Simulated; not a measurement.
**NbMo17S36 (charge +1): field-gradient calculation (part 1 of 2)**

- system: NbMo17S36 (defect cell, 54 atoms in the cell, total charge +1)
- method: DFT, PBE, plane waves, PAW, no spin polarisation

The structure derives from an entry of the Crystallography Open Database. Figures and captions count atoms from 1; the log counts them from 0 in places.

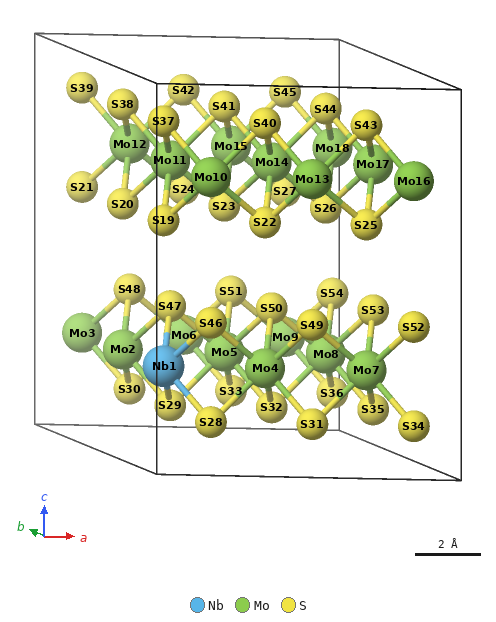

The input geometry (ball-and-stick view of the cell of the calculation, seen slightly off an axis; atoms are numbered from 1 in the order of the input). An atom can appear more than once, as a periodic image.

**Input**
```yaml
crystal:
  lattice:
    - [9.507, 0.0, 0.0]
    - [-4.7535, 8.2333035138, 0.0]
    - [0.0, 0.0, 12.324]
  atoms:
    - { symbol: Nb, position: [0.1111111111, 0.2222222222, 0.25] }
    - { symbol: Mo, position: [0.1111111111, 0.5555555556, 0.25] }
    - { symbol: Mo, position: [0.1111111111, 0.8888888889, 0.25] }
    - { symbol: Mo, position: [0.4444444444, 0.2222222222, 0.25] }
    - { symbol: Mo, position: [0.4444444444, 0.5555555556, 0.25] }
    - { symbol: Mo, position: [0.4444444444, 0.8888888889, 0.25] }
    - { symbol: Mo, position: [0.7777777778, 0.2222222222, 0.25] }
    - { symbol: Mo, position: [0.7777777778, 0.5555555556, 0.25] }
    - { symbol: Mo, position: [0.7777777778, 0.8888888889, 0.25] }
    - { symbol: Mo, position: [0.2222222222, 0.1111111111, 0.75] }
    - { symbol: Mo, position: [0.2222222222, 0.4444444444, 0.75] }
    - { symbol: Mo, position: [0.2222222222, 0.7777777778, 0.75] }
    - { symbol: Mo, position: [0.5555555556, 0.1111111111, 0.75] }
    - { symbol: Mo, position: [0.5555555556, 0.4444444444, 0.75] }
    - { symbol: Mo, position: [0.5555555556, 0.7777777778, 0.75] }
    - { symbol: Mo, position: [0.8888888889, 0.1111111111, 0.75] }
    - { symbol: Mo, position: [0.8888888889, 0.4444444444, 0.75] }
    - { symbol: Mo, position: [0.8888888889, 0.7777777778, 0.75] }
    - { symbol: S, position: [0.1111111111, 0.2222222222, 0.623] }
    - { symbol: S, position: [0.1111111111, 0.5555555556, 0.623] }
    - { symbol: S, position: [0.1111111111, 0.8888888889, 0.623] }
    - { symbol: S, position: [0.4444444444, 0.2222222222, 0.623] }
    - { symbol: S, position: [0.4444444444, 0.5555555556, 0.623] }
    - { symbol: S, position: [0.4444444444, 0.8888888889, 0.623] }
    - { symbol: S, position: [0.7777777778, 0.2222222222, 0.623] }
    - { symbol: S, position: [0.7777777778, 0.5555555556, 0.623] }
    - { symbol: S, position: [0.7777777778, 0.8888888889, 0.623] }
    - { symbol: S, position: [0.2222222222, 0.1111111111, 0.123] }
    - { symbol: S, position: [0.2222222222, 0.4444444444, 0.123] }
    - { symbol: S, position: [0.2222222222, 0.7777777778, 0.123] }
    - { symbol: S, position: [0.5555555556, 0.1111111111, 0.123] }
    - { symbol: S, position: [0.5555555556, 0.4444444444, 0.123] }
    - { symbol: S, position: [0.5555555556, 0.7777777778, 0.123] }
    - { symbol: S, position: [0.8888888889, 0.1111111111, 0.123] }
    - { symbol: S, position: [0.8888888889, 0.4444444444, 0.123] }
    - { symbol: S, position: [0.8888888889, 0.7777777778, 0.123] }
    - { symbol: S, position: [0.1111111111, 0.2222222222, 0.877] }
    - { symbol: S, position: [0.1111111111, 0.5555555556, 0.877] }
    - { symbol: S, position: [0.1111111111, 0.8888888889, 0.877] }
    - { symbol: S, position: [0.4444444444, 0.2222222222, 0.877] }
    - { symbol: S, position: [0.4444444444, 0.5555555556, 0.877] }
    - { symbol: S, position: [0.4444444444, 0.8888888889, 0.877] }
    - { symbol: S, position: [0.7777777778, 0.2222222222, 0.877] }
    - { symbol: S, position: [0.7777777778, 0.5555555556, 0.877] }
    - { symbol: S, position: [0.7777777778, 0.8888888889, 0.877] }
    - { symbol: S, position: [0.2222222222, 0.1111111111, 0.377] }
    - { symbol: S, position: [0.2222222222, 0.4444444444, 0.377] }
    - { symbol: S, position: [0.2222222222, 0.7777777778, 0.377] }
    - { symbol: S, position: [0.5555555556, 0.1111111111, 0.377] }
    - { symbol: S, position: [0.5555555556, 0.4444444444, 0.377] }
    - { symbol: S, position: [0.5555555556, 0.7777777778, 0.377] }
    - { symbol: S, position: [0.8888888889, 0.1111111111, 0.377] }
    - { symbol: S, position: [0.8888888889, 0.4444444444, 0.377] }
    - { symbol: S, position: [0.8888888889, 0.7777777778, 0.377] }
total_charge: 1
kpoints:
  mp_grid: { grid: [2, 2, 1] }
scf:
  occupations: { method: fermi_dirac, width: 0.01 }
  initial_density: { chi_scale: 0.0 }
hamiltonian:
  xc: pbe
  pseudopotentials: { kind: paw }
output:
  forces: true
  stress: true
  populations: true
  efg:
    quadrupole_moments_barn: { Nb: -0.32, Mo: -0.022, S: -0.0694 }
    contact_densities: true
```

Hardware: 4 threads of Arm Neoverse V2, 24 GiB of memory available, shared host.

Run as:
```bash
dft run input.yaml --threads 4 --pin off --max-ram 8192MiB --backend cpu --events-out ev --progress --plain --runs-dir out
```

**Output**
```
Nb, Mo: output.efg is read without spin–orbit coupling, which moves field gradients at and beside such atoms by some per cent and up to a factor of two; PAW files take it under magnetization.noncollinear and magnetization.spin_orbit
Engine: dft, aarch64-unknown-linux-gnu
Pseudopotentials: kind: paw
Pseudopotential: Nb, paw, valence charge 13, recommended cutoff 420 eV (normal), Nb.paw
Pseudopotential: Mo, paw, valence charge 14, recommended cutoff 420 eV (normal), Mo.paw
Pseudopotential: S, paw, valence charge 6, recommended cutoff 420 eV (normal), S.paw
Functional definition: PBE
  parameter kappa = 0.804
  parameter beta = 0.06672455060314922
  exchange = pbe_x(kappa = kappa, mu = beta*pi^2/3)
  correlation = pbe_c(beta = beta)
Crystal: 54 atoms, lattice volume = 964.649 Å³
Basis set: ecut = 420 eV, 18809 PW (Γ), exchange–correlation on 128×128×180 points (8 copies of the dense FFT grid, shifted against one another)
Bands: 287, of which v1, the nominal top of the filled ones, is band 233 counted from 1 (232 counted from 0)
Symmetry: 12 space group operations
Space group: P-6m2 (ITA 187), of the structure as read, at distance tolerance 9.9e-5 Å
k-points: 2 of 4
Non-local potential: Nb, projectors of the file, l = 0: 3, l = 1: 2, l = 2: 2, l = 3: 1
Non-local potential: Mo, projectors of the file, l = 0: 3, l = 1: 2, l = 2: 2, l = 3: 1
Non-local potential: S, projectors of the file, l = 0: 2, l = 1: 2, l = 2: 2
PAW form: soft (Blöchl's): semilocal exchange-correlation on the pseudo side does not see the compensation charge
PAW one-centre angular grid: Nb, 590 points (default); XC on 64 Gauss nodes
PAW one-centre angular grid: Mo, 590 points (default); XC on 64 Gauss nodes
PAW one-centre angular grid: S, 110 points (default); XC on 64 Gauss nodes
Initial density: superposition of atomic densities (chi_scale 0, normalization cell), built separately for each of the 2 bonded fragments (scf.initial_density.interfragment_charge_transfer: auto; true builds it for the cell as a whole; a typed value also counts as a typed key of the start: scf.initial_density.chi_scale says what that changes, if anything)
Initial wavefunctions: pseudopotential atomic-orbital guess
Functional: x = pbe(κ = 0.804, μ = 0.2195149727645171), c = pbe(β = 0.06672455060314922)
SCF iter   1: F=—  HF=-121360.058805 eV  |F-HF|=—  |Δ(HF+E_count)|=         —  Δρ=8.44e-2  dr2=1.03e2  ethr=3.10e-3  ⟨swp⟩=6.0  Hψ=2221  notcnv=0
preconditioner: auto → Resta (q_TF=auto, 2.417 Å⁻¹)  ε∞=7.4  [insulator: Δε(μ)=0.149 eV  Ē_g=8.504 eV  σ=0.010 eV  W_gap=0.50  n_scr=224 (ndim 8)  ℏωp=21.5 eV  f_vac=0.001  D(μ)=25.03/eV (n_scr^D=170)  ε∞_Penn≈7.4]
SCF iter   2: F=—  HF=-121340.872672 eV  |F-HF|=—  |Δ(HF+E_count)|=    1.92e1  Δρ=4.00e-2  dr2=1.95e1  ethr=3.10e-3  ⟨swp⟩=3.0  Hψ=1097  notcnv=0  defer=94
SCF iter   3: F=—  HF=-121336.642083 eV  |F-HF|=—  |Δ(HF+E_count)|=    4.23e0  Δρ=7.50e-3  dr2=6.69e-1  ethr=3.10e-3  ⟨swp⟩=2.5  Hψ=772  notcnv=0  defer=94
SCF iter   4: F=—  HF=-121336.625344 eV  |F-HF|=—  |Δ(HF+E_count)|=   1.67e-2  Δρ=2.95e-3  dr2=1.38e-1  ethr=1.44e-4  ⟨swp⟩=2.0  Hψ=857  notcnv=0  defer=94
SCF iter   5: F=—  HF=-121336.616756 eV  |F-HF|=—  |Δ(HF+E_count)|=   8.59e-3  Δρ=5.02e-4  dr2=5.92e-3  ethr=2.96e-5  ⟨swp⟩=3.0  Hψ=744  notcnv=0  defer=94
SCF iter   6: F=—  HF=-121336.621030 eV  |F-HF|=—  |Δ(HF+E_count)|=   4.27e-3  Δρ=2.74e-4  dr2=1.60e-3  ethr=1.27e-6  ⟨swp⟩=2.0  Hψ=809  notcnv=0  defer=94
SCF iter   7: F=—  HF=-121336.621408 eV  |F-HF|=—  |Δ(HF+E_count)|=   3.78e-4  Δρ=3.69e-5  dr2=2.38e-5  ethr=3.43e-7  ⟨swp⟩=2.0  Hψ=791  notcnv=0  defer=94
SCF iter   8: F=—  HF=-121336.624542 eV  |F-HF|=—  |Δ(HF+E_count)|=   3.13e-3  Δρ=9.37e-6  dr2=1.02e-6  ethr=5.12e-9  ⟨swp⟩=2.0  Hψ=846  notcnv=0  defer=94
SCF iter   9: F=—  HF=-121336.624545 eV  |F-HF|=—  |Δ(HF+E_count)|=   2.53e-6  Δρ=3.29e-6  dr2=1.87e-7  ethr=2.15e-11  ⟨swp⟩=12.5  Hψ=3033  notcnv=0
SCF iter  10: F=-121336.624545 eV  HF=-121336.624545 eV  |F-HF|=5.24e-10  |Δ(HF+E_count)|=   2.73e-8  Δρ=4.22e-7  dr2=3.04e-9  ethr=2.15e-11  ⟨swp⟩=4.0  Hψ=1674  notcnv=0
SCF 1 converged in 10 iterations: F = -121336.624545 eV  dr2 = 3.04e-9
  greatest PAW one-centre occupation: 0.998 electrons in one spin orbital (limit 2), on the Mo atom at site 14 (counted from 0), in its partial waves of l = 0
```

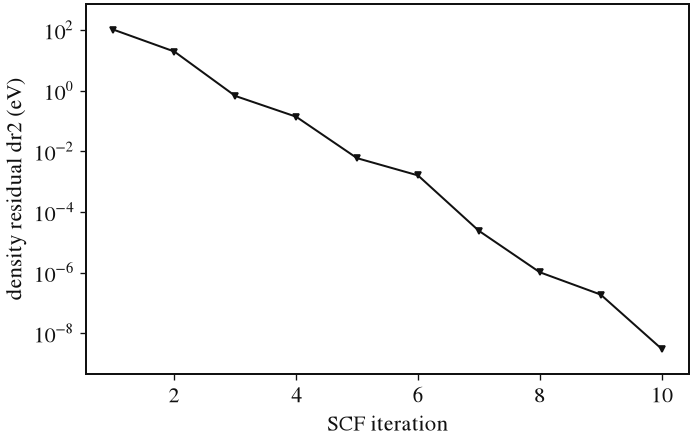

Convergence of the self-consistent field: density residual dr2 against the SCF iteration. The residual falls at every step.

```
SCF converged after 10 iterations
Free energy (F): -121336.624545 eV
Harris-Foulkes:  -121336.624545 eV  (|F-HF|=5.24e-10)
Internal energy: -121336.614968 eV  (E = F + TS)
E sigma→0 (E₀):  -121336.619756 eV
Entropy (-TS):   -0.009577 eV (-0.177 meV/atom)
Fermi energy:    10.220801 eV
--- Per-component energies (eV) ---
  E_band       = -2796.728998
  E_kinetic    = 11748.245339
  E_local      = -34952.475126  (includes V_loc(G=0)·N_el)
  E_nonlocal   = 3557.523471
  E_hartree    = 13417.568219
  E_xc         = -6797.001492
  E_vxc        = -7263.691838  (∫ρ·V_xc dr)
  E_paw        = -79097.764626  (= ΣΔE_a)
  E_vpaw       = -2721.475813  (= ΣTr[D̂ρ^β])
  E_aug_tail   = 0.000713  (compensation charges beyond the density's cutoff)
  E_ewald      = -29212.711466
  E_smearing   = -0.009577  (= −TS)
  E_closure    = 0.000000  (closes the sum)
  E_deformation_potential = 17.058518  (in the stress; not in F)
  Σ components = -121336.624545   (vs F -121336.624545, Δ=0.00e0)
--- Forces (eV/Å), atoms counted from 1 ---
  atom   1  Nb     0.00000000     0.00000000     0.00000000
  atom   2  Mo    -0.08819740     0.22893643     0.00000000
  atom   3  Mo     0.15416606    -0.19084940     0.00000000
  atom   4  Mo     0.24236346    -0.03808702     0.00000000
  atom   5  Mo     0.08819740     0.22893643     0.00000000
  atom   6  Mo     0.00000000    -0.00000000     0.00000000
  atom   7  Mo    -0.24236346    -0.03808702     0.00000000
  atom   8  Mo     0.00000000    -0.00000000     0.00000000
  atom   9  Mo    -0.15416606    -0.19084940     0.00000000
  atom  10  Mo    -0.00057894     0.00033425     0.00000000
  atom  11  Mo     0.00000000    -0.00066850     0.00000000
  atom  12  Mo    -0.00613353    -0.00354120     0.00000000
  atom  13  Mo     0.00000000     0.00708239     0.00000000
  atom  14  Mo    -0.00282478    -0.00163089     0.00000000
  atom  15  Mo     0.00613353    -0.00354120     0.00000000
  atom  16  Mo     0.00057894     0.00033425     0.00000000
  atom  17  Mo     0.00282478    -0.00163089     0.00000000
  atom  18  Mo     0.00000000     0.00326177     0.00000000
  atom  19  S      0.00000000     0.00000000     0.10600179
  atom  20  S     -0.00061191    -0.00205534     0.09836166
  atom  21  S     -0.00208593     0.00049774     0.09836166
  atom  22  S     -0.00147402     0.00155760     0.09836166
  atom  23  S      0.00061191    -0.00205534     0.09836166
  atom  24  S     -0.00000000     0.00000000     0.09574390
  atom  25  S      0.00147402     0.00155760     0.09836166
  atom  26  S      0.00000000     0.00000000     0.09540764
  atom  27  S      0.00208593     0.00049774     0.09836166
  atom  28  S      0.42735484    -0.24673343    -0.29481738
  atom  29  S      0.00000000     0.49346687    -0.29481738
  atom  30  S      0.00547416     0.00316051     0.10406944
  atom  31  S     -0.00000000    -0.00632102     0.10406944
  atom  32  S     -0.03121142    -0.01801992     0.10626268
  atom  33  S     -0.00547416     0.00316051     0.10406944
  atom  34  S     -0.42735484    -0.24673343    -0.29481738
  atom  35  S      0.03121142    -0.01801992     0.10626268
  atom  36  S     -0.00000000     0.03603985     0.10626268
  atom  37  S      0.00000000     0.00000000    -0.10600179
  atom  38  S     -0.00061191    -0.00205534    -0.09836166
  atom  39  S     -0.00208593     0.00049774    -0.09836166
  atom  40  S     -0.00147402     0.00155760    -0.09836166
  atom  41  S      0.00061191    -0.00205534    -0.09836166
  atom  42  S     -0.00000000     0.00000000    -0.09574390
  atom  43  S      0.00147402     0.00155760    -0.09836166
  atom  44  S      0.00000000     0.00000000    -0.09540764
  atom  45  S      0.00208593     0.00049774    -0.09836166
  atom  46  S      0.42735484    -0.24673343     0.29481738
  atom  47  S      0.00000000     0.49346687     0.29481738
  atom  48  S      0.00547416     0.00316051    -0.10406944
  atom  49  S     -0.00000000    -0.00632102    -0.10406944
  atom  50  S     -0.03121142    -0.01801992    -0.10626268
  atom  51  S     -0.00547416     0.00316051    -0.10406944
  atom  52  S     -0.42735484    -0.24673343     0.29481738
  atom  53  S      0.03121142    -0.01801992    -0.10626268
  atom  54  S     -0.00000000     0.03603985    -0.10626268
  max |Σ_I F_I| component: 1.39e-16 eV/Å
--- Stress (GPa, compression-positive) ---
        3.103854       0.000000       0.000000
        0.000000       3.103854       0.000000
        0.000000       0.000000       2.822781
  P = ⅓ Tr σ = 3.0102 GPa (30.102 kbar)
--- PAW observables at the nuclei: V_zz in 10²¹ V/m², potentials from the cell's mean, atoms counted from 1 ---
  atom   1  Nb V_zz =    -8.811306   η = 0.0000   by run symmetry: allowed   C_q = +68.1781 MHz
            electrostatic potential = -6136.558662 V   contact ρ = 540909.284213 e/Å³
  atom   2  Mo V_zz =    -8.034983   η = 0.2870   by run symmetry: allowed   C_q = +4.2743 MHz
            electrostatic potential = -6351.050632 V   contact ρ = 595254.852387 e/Å³
  atom   3  Mo V_zz =    -8.034983   η = 0.2870   by run symmetry: allowed   C_q = +4.2743 MHz
            electrostatic potential = -6351.050632 V   contact ρ = 595254.852380 e/Å³
  atom   4  Mo V_zz =    -8.034983   η = 0.2870   by run symmetry: allowed   C_q = +4.2743 MHz
            electrostatic potential = -6351.050632 V   contact ρ = 595254.852382 e/Å³
  atom   5  Mo V_zz =    -8.034983   η = 0.2870   by run symmetry: allowed   C_q = +4.2743 MHz
            electrostatic potential = -6351.050632 V   contact ρ = 595254.852387 e/Å³
  atom   6  Mo V_zz =    -8.338503   η = 0.0000   by run symmetry: allowed   C_q = +4.4357 MHz
            electrostatic potential = -6350.997157 V   contact ρ = 595255.197019 e/Å³
  atom   7  Mo V_zz =    -8.034983   η = 0.2870   by run symmetry: allowed   C_q = +4.2743 MHz
            electrostatic potential = -6351.050632 V   contact ρ = 595254.852382 e/Å³
  atom   8  Mo V_zz =    -8.207720   η = 0.0000   by run symmetry: allowed   C_q = +4.3662 MHz
            electrostatic potential = -6351.001897 V   contact ρ = 595254.835444 e/Å³
  atom   9  Mo V_zz =    -8.034983   η = 0.2870   by run symmetry: allowed   C_q = +4.2743 MHz
            electrostatic potential = -6351.050632 V   contact ρ = 595254.852380 e/Å³
  atom  10  Mo V_zz =    -7.639847   η = 0.0072   by run symmetry: allowed   C_q = +4.0641 MHz
            electrostatic potential = -6351.010891 V   contact ρ = 595254.638095 e/Å³
  atom  11  Mo V_zz =    -7.639847   η = 0.0072   by run symmetry: allowed   C_q = +4.0641 MHz
            electrostatic potential = -6351.010891 V   contact ρ = 595254.638095 e/Å³
  atom  12  Mo V_zz =    -7.726180   η = 0.0018   by run symmetry: allowed   C_q = +4.1100 MHz
            electrostatic potential = -6351.017378 V   contact ρ = 595254.654382 e/Å³
  atom  13  Mo V_zz =    -7.726180   η = 0.0018   by run symmetry: allowed   C_q = +4.1100 MHz
            electrostatic potential = -6351.017378 V   contact ρ = 595254.654384 e/Å³
  atom  14  Mo V_zz =    -7.725594   η = 0.0216   by run symmetry: allowed   C_q = +4.1097 MHz
            electrostatic potential = -6351.010431 V   contact ρ = 595254.652728 e/Å³
  atom  15  Mo V_zz =    -7.726180   η = 0.0018   by run symmetry: allowed   C_q = +4.1100 MHz
            electrostatic potential = -6351.017378 V   contact ρ = 595254.654382 e/Å³
  atom  16  Mo V_zz =    -7.639847   η = 0.0072   by run symmetry: allowed   C_q = +4.0641 MHz
            electrostatic potential = -6351.010891 V   contact ρ = 595254.638095 e/Å³
  atom  17  Mo V_zz =    -7.725594   η = 0.0216   by run symmetry: allowed   C_q = +4.1097 MHz
            electrostatic potential = -6351.010431 V   contact ρ = 595254.652728 e/Å³
  atom  18  Mo V_zz =    -7.725594   η = 0.0216   by run symmetry: allowed   C_q = +4.1097 MHz
            electrostatic potential = -6351.010431 V   contact ρ = 595254.652722 e/Å³
  atom  19  S  V_zz =    -5.196783   η = 0.0000   by run symmetry: allowed   C_q = +8.7206 MHz
            electrostatic potential = -1636.611960 V   contact ρ = 19771.542224 e/Å³
  atom  20  S  V_zz =    -5.214851   η = 0.0026   by run symmetry: allowed   C_q = +8.7510 MHz
            electrostatic potential = -1636.609954 V   contact ρ = 19771.555259 e/Å³
  atom  21  S  V_zz =    -5.214851   η = 0.0026   by run symmetry: allowed   C_q = +8.7510 MHz
            electrostatic potential = -1636.609954 V   contact ρ = 19771.555259 e/Å³
  atom  22  S  V_zz =    -5.214851   η = 0.0026   by run symmetry: allowed   C_q = +8.7510 MHz
            electrostatic potential = -1636.609954 V   contact ρ = 19771.555259 e/Å³
  atom  23  S  V_zz =    -5.214851   η = 0.0026   by run symmetry: allowed   C_q = +8.7510 MHz
            electrostatic potential = -1636.609954 V   contact ρ = 19771.555259 e/Å³
  atom  24  S  V_zz =    -5.235995   η = 0.0000   by run symmetry: allowed   C_q = +8.7864 MHz
            electrostatic potential = -1636.615449 V   contact ρ = 19771.546175 e/Å³
  atom  25  S  V_zz =    -5.214851   η = 0.0026   by run symmetry: allowed   C_q = +8.7510 MHz
```

Time and hardware: the run behind this (54 atoms in its input) took 18 s on 4 threads of Arm Neoverse V2. The machine was shared, and the program was a development build.
